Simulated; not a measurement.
**AlPH (doublet): inputs that go wrong at scale of all distances = 1.290**

2 inputs are run for AlPH (doublet) as typed; the log has to tell whether the result can be used and what must change.

Program: an electronic-structure code, Gaussian basis. Level of theory: the settings change from run to run. These are calculated values, not measurements.

**1. The geometry**

The geometry derives from a PBE0/def2-TZVP stationary point (not a proven minimum). All distances are scaled together.

3 atoms, charge 0, spin multiplicity 2.

Atoms are counted from 1 here; the program's logs count them from 0.

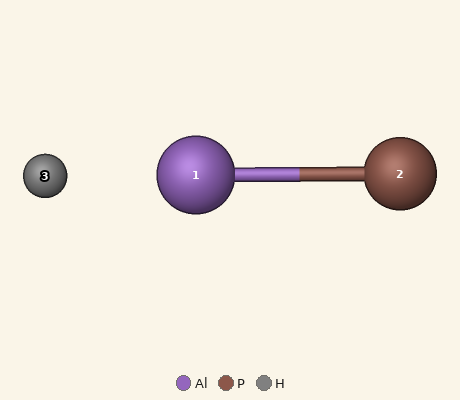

The structure; aluminium purple, phosphorus brown, hydrogen grey; atoms are numbered from 1 in the order of the file.

**2. Try 1**

in.yaml reads:

```yaml
crystal:
  periodic: [false, false, false]
  atoms:
    - {symbol: Al, position_ang: [0.000000, 0.000000, 0.242004]}
    - {symbol: P, position_ang: [0.000000, 0.000000, -2.524014]}
    - {symbol: H, position_ang: [0.000000, 0.000000, 2.282010]}
basis:
  gaussian: {orbitals: cc-pVDZ}
magnetization: {spin_polarized: false, initial_magnetization: 1}
correlation: {method: fic_mrcisd_q, electrons: outside_noble_gas}
```

Launch:

```console
dft run in.yaml --threads 1 --pin off --events-out ev --progress --plain --max-ram 2393MiB
```

Output:

```text
Error: this correlation method needs an active space: name one as the reference
```

Wall time 0.03 s (1 thread of Arm Neoverse V1, shared host).

What is wrong: The run was refused. This method needs an active space and has none. Cure: add an active_space block.

**3. Try 2**

in.yaml reads:

```yaml
crystal:
  periodic: [false, false, false]
  atoms:
    - {symbol: Al, position_ang: [0.000000, 0.000000, 0.242004]}
    - {symbol: P, position_ang: [0.000000, 0.000000, -2.524014]}
    - {symbol: H, position_ang: [0.000000, 0.000000, 2.282010]}
basis:
  gaussian: {orbitals: aug-cc-pVDZ, point_charges: [{charge: -0.50, position_ang: [2.528, 0.390, 0.088]}]}
magnetization: {spin_polarized: false, initial_magnetization: 1}
correlation: {method: ccsd_t, frozen_orbitals: {Al: 0}}
accuracy: high
scf: {lower_state_search: off}
```

Same command.

Output:

```text
Functional definition: HF
  name "HF"
  cite "Fock, Z. Phys. 61, 126 (1930) doi:10.1007/BF01340294"
  parent pbe
  exchange = exact_x
  correlation = 0
these checks for a lower state are left out or cut short: stability, starts, cluster_reference, orbital_swaps, neighbouring_geometries, increment
Error: "frozen_orbitals" has no count for P
```

Wall time 0.03 s (1 thread of Arm Neoverse V1, shared host).

**Diagnosis.** The run was refused. The frozen-orbital counts are incomplete or too large. Cure: leave frozen_orbitals out, or give each element a count that its core has.

**4. How the runs ended**

| try | level | ended | cause | time |
| --- | --- | --- | --- | --- |
| 1 | 'fic_mrcisd_q'/cc-pVDZ | refused | this method needs an active space and has none | 0.03 s |
| 2 | CCSD(T) on ROHF/aug-cc-pVDZ | refused | the frozen-orbital counts are incomplete or too large | 0.03 s |

2 refused.
